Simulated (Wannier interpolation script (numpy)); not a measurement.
# RhPt: spin Hall effect against filling

RhPt, trigonal, space group R3̄m (No. 166), a = 2.741 Å and c = 13.429 Å. The sum runs over 54 × 54 × 54 k-points of a Wannier model, built from a PBEsol run with spin–orbit coupling in Quantum ESPRESSO on 6 × 6 × 6 points, with Fermi occupations at 300 K. In σ^z_xy the upper letter is the direction of the spin, the lower ones those of current and field. The unit, (ħ/e) S/cm, gives half the numbers of ħ/2e. Here x lies along a and z along c.

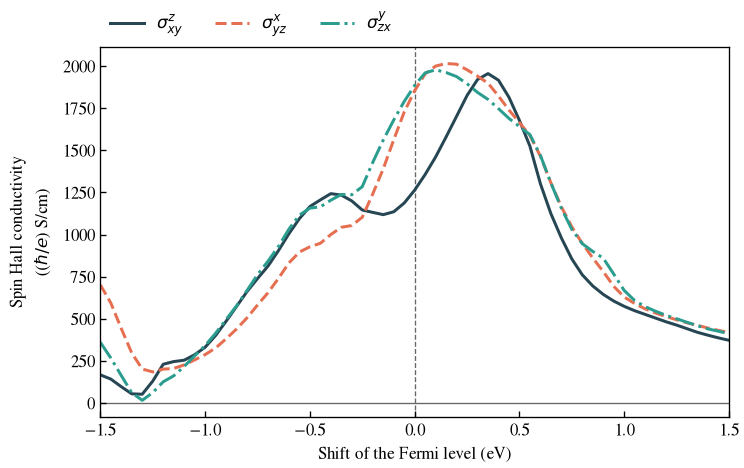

At the Fermi level the component σ^z_xy is 1260 (ħ/e) S/cm. Within 0.1 eV to either side it lies between 1140 and 1460 (ħ/e) S/cm. σ^z_xy keeps its sign over the range shown. σ^z_xy lies farthest from zero at +0.35 eV, with 1960 (ħ/e) S/cm. The unnamed code, with its own potentials, gives 1280 (ħ/e) S/cm for the same cell (σ^z_xy). The other components shown are σ^x_yz = 1850 and σ^y_zx = 1890 (ħ/e) S/cm at the Fermi level, so the response depends on how spin and current lie to the crystal axes. The bands are held fixed while the Fermi level moves. Impurity scattering (skew scattering, side jump) isn't included. The run says nothing on whether this crystal structure is the stable one.

Values given without a source come from calculations.

Measured cost of this study's runs, whether or not they are used above (PBEsol, spin-orbit, PtRh, 2 atoms, cutoff 1020.4 eV), on shared hosts:

| program | run | k-mesh | hardware | wall time |
| --- | --- | --- | --- | --- |
| Quantum ESPRESSO's pw.x | SCF | 9×9×9 | 2 MPI ranks of Arm Neoverse V2 | 6.8 min |
| Quantum ESPRESSO's pw.x | states at fixed density | 6×6×6 | 2 MPI ranks of Arm Neoverse V2 | 20 min |
| Wannier interpolation script | sums over meshes up to 54×54×54 | 6×6×6 | 2 threads of Arm Neoverse V2 | 56 s |

Each time is that of one step. Some steps read the files of earlier runs, which need not all be listed here.
